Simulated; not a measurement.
# Bilayer MgCl2 in a field along the normal: induced dipole (PBEsol)

A gate puts a field across bilayer MgCl2. How large is the induced dipole, and what happens to the gap?

All values are computed: unnamed code, PBEsol, plane waves, no spin–orbit coupling; sawtooth field with a dipole correction, atoms held at their zero-field places, cell area 15.47 Å². The field is the one in the vacuum. Energy changes count from the zero-field run.

```
field (V/Å)  dipole (e·Å)  energy change (meV)  gap on the path (eV)
       0.05         0.027                 -0.7                  4.97
        0.1         0.054                 -2.7                  4.89
        0.2         0.108                -10.8                  4.72
        0.3             ?                    ?                     ?
        0.4         0.216                -43.2                  4.30
```

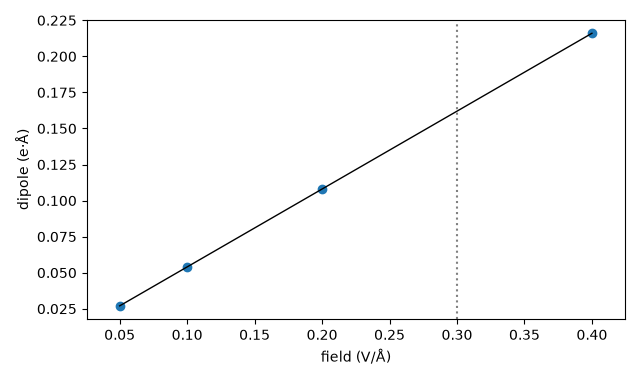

The shown rows (points), the fit (line) and the place of the withheld row (dotted).

**Fit.** A least-squares line through the shown values, as rounded, is dipole = 0.000 + 0.54 × field (V/Å); it misses them by 0.000 e·Å at most. The fit misses the rows by 0.000 e·Å on average, and their plain mean by 0.061 e·Å, so the fit does better. The slope is the electronic polarisability of the cell, α = 0.54 e·Å²/V. It also sets the energy, −αF²/2 for a sheet without a dipole of its own: -43.2 meV at 0.4 V/Å. From the weakest to the strongest field the gap on the path changes by -0.67 eV, since the field shifts the levels of one sheet against the other.

**The withheld row.** The prediction is 0.000 + 0.54 × (0.3) = 0.162 e·Å. The run gave dipole 0.162 e·Å, energy change -24.3 meV, gap on the path 4.52 eV. The miss in dipole is +0.000 e·Å, within the scatter of the fitted rows. The mean of the shown rows would have missed by +0.061 e·Å.

Ions don't move, so the lattice part of the screening is missing; semilocal functionals overestimate polarisabilities somewhat.

Measured cost of this study's runs, whether or not they are used above (MgCl2, 6 atoms, cutoff 420 eV), all on 4 threads of Arm Neoverse V1, shared host:

| run | level | k-mesh | runs | wall time |
| --- | --- | --- | --- | --- |
| relaxation of atoms | PBEsol+D3(BJ) | 6×6×1 | 1 | 9.4 s |
| SCF, states at listed k-points and DOS | PBEsol | 8×8×1 | 1 | 21 s |
| SCF and bands | PBEsol | 8×8×1 | 5 | 25 to 27 s each |

[Logs are printed without paths, hosts, clocks, repeated set-up lines and the standing remarks that a program may print on its own settings, such as how far it seeks lower states.]
